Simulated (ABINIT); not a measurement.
# The band structure of KF

Carobbiite (KF), cubic, space group Fm3̄m (No. 225), a = 5.344 Å. The plot shows bands taken from a PBE calculation by ABINIT (a plane-wave cutoff of 980 eV). Dots are the computed points. Zero is the top of the valence band.

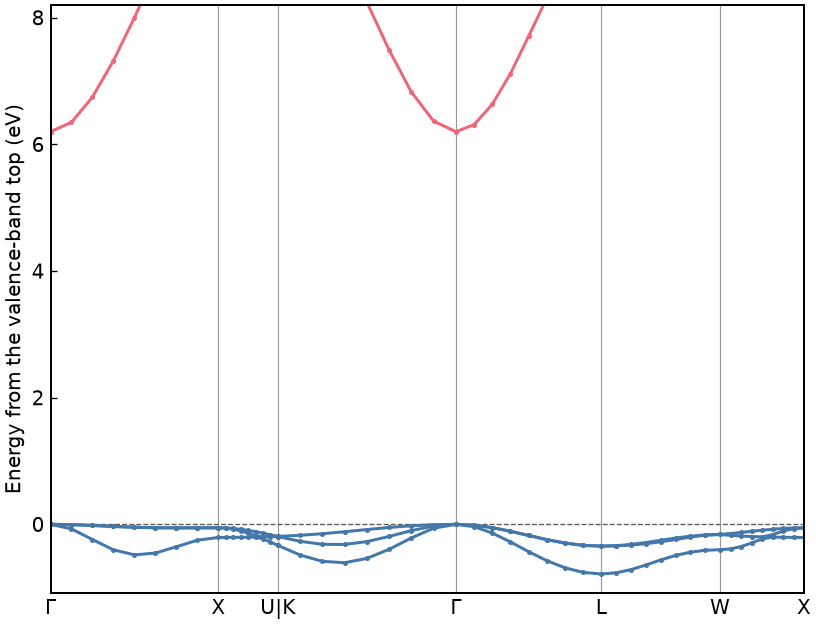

Both band edges lie at Γ on this path. The smallest gap on the path, 6.20 eV, is a vertical one to within 0.01 eV. The uppermost set of filled bands, three in number, spans 0.8 eV on these lines. PBE as a rule gives too small a gap, so the measured one is probably larger.

| point | highest filled (eV) | lowest empty (eV) | difference (eV) |
| --- | --- | --- | --- |
| Γ | 0.00 | 6.20 | 6.20 |
| X | −0.06 | 8.23 | 8.29 |
| U | −0.19 | 8.98 | 9.17 |
| K | −0.19 | 8.98 | 9.17 |
| L | −0.34 | 9.09 | 9.43 |
| W | −0.16 | 9.75 | 9.91 |

Some of these levels lie outside the frame of the plot.

Wall times in the study that this comes from, which may hold more runs than are used here (ABINIT, PBE, KF, 2 atoms, cutoff 36 Ha), all on 8 MPI ranks of Intel Xeon 6975P-C (Granite Rapids), shared host:

| run | k-mesh | wall time |
| --- | --- | --- |
| SCF | 6×6×6 | 3.8 s |
| bands | – | 4.9 s |

Each time is that of one step. Some steps read the files of earlier runs, which need not all be listed here.
